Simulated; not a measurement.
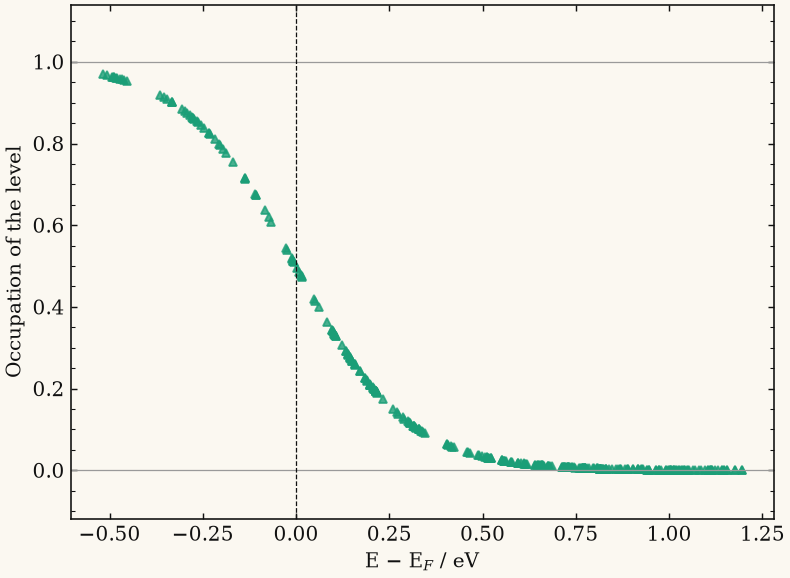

Occupations of the one-electron levels of the k mesh against their energy, from a run on TiClO, space group Pmmn (No. 59), 6 atoms in the cell, with the program.

### Name the smearing function and its width.

Fermi-Dirac smearing with a width of 0.15 eV. The occupations stay between 0 and 1 and have long exponential tails; the slope at the Fermi level is 1/(4 × width).

The run behind this (6 atoms in its input) took 17 s on one thread of Arm Neoverse V1. The host was shared, so the time is rough. The program was a development build.
